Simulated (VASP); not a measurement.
# Where the states of NbN lie

NbN (space group P6₃/mmc, No. 194), a = 2.957 Å and c = 5.510 Å. A PBEsol calculation by VASP (13 × 13 × 6 k-points). The cell was relaxed with PBEsol. Zero is the Fermi level.

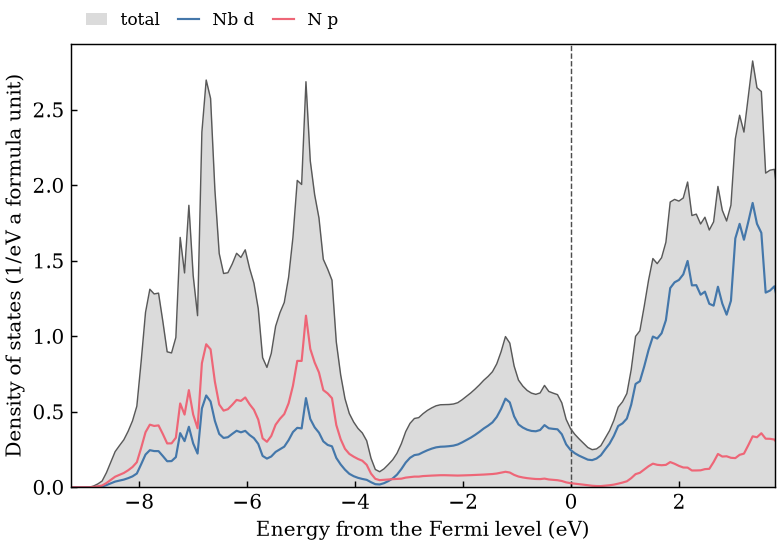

The density of states at the Fermi level is 0.38 per eV and formula unit; within 0.3 eV of it the states are mostly Nb d (about 65 %). From about −8.8 eV up to zero the filled states follow one another without a break and hold 8 electrons a formula unit. The uppermost eV alone is mostly Nb d (about 60 %). The run's other 10 electrons a formula unit lie deeper. Shares are parts of the total, and like the curves by orbital they count only what lies inside spheres round the atoms. NbN is reported in other crystal structures too.

The run (VASP, SCF and DOS, PBEsol, NbN, 4 atoms, k-mesh 13×13×6, cutoff 520 eV) took 18 s on 4 MPI ranks of Intel Xeon Platinum 8488C (Sapphire Rapids), shared host.
